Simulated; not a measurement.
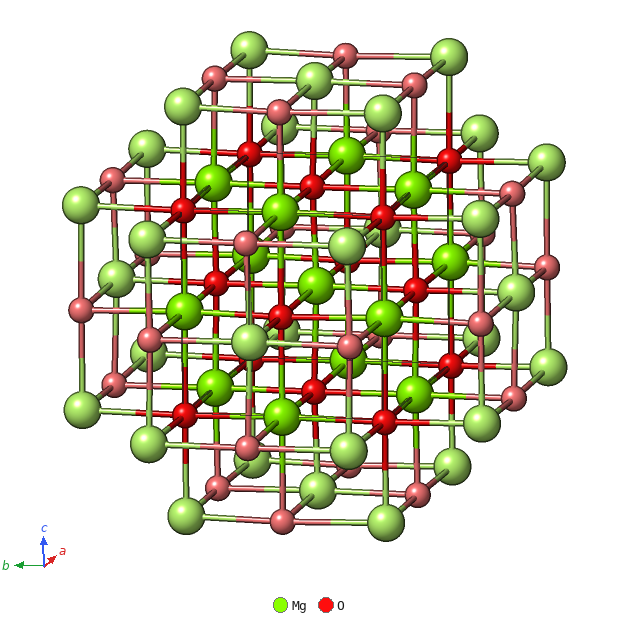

The image is a ball-and-stick drawing of a crystal, viewed from a general direction. The wireframe shows the unit cell. Bonds that leave the box are completed with the atoms at their other ends, in fainter colours.

MgO, a = 4.24 Å, b = 4.35 Å, c = 4.34 Å, α = 94.43°, β = 91.39°, γ = 86.69°.

Method: DFT PBE, scalar-relativistic, plane waves, PAW; a 420 eV plane-wave basis, k-points about 0.25 Å⁻¹ apart, Gaussian smearing of 0.05 eV, no spin polarisation.

What is the electronic character?

An insulator at this level, with a gap of 3.68 eV on the k-mesh (the true edges may lie between mesh points, so the gap can be somewhat smaller).

What pressure does the calculation give for this cell?

The computed pressure is -4.2 GPa (stretched: it would shrink). The stress isn't hydrostatic: its largest component is 10.2 GPa.

Its origin is a measured structure from the Crystallography Open Database. The cell was then strained or its atoms displaced on purpose. It was the input of a calculation with the program.

At this level of theory the run's own cell isn't at rest (stretched, at -4 GPa), so its distances can differ from those at equilibrium, the more so the softer the solid.

Cost: the PBE single point behind this (8 atoms in its input) took 24 s of wall time on 2 threads of Intel Xeon at 2.5 GHz (Skylake/Cascade Lake), with a peak memory of 0.51 GiB. Launch command: `dft run input.yaml --threads 2 --pin off --max-ram 5120MiB --backend cpu --events-out ev --progress --plain --runs-dir out`. The host was shared, so the time is rough. The program was a development build.
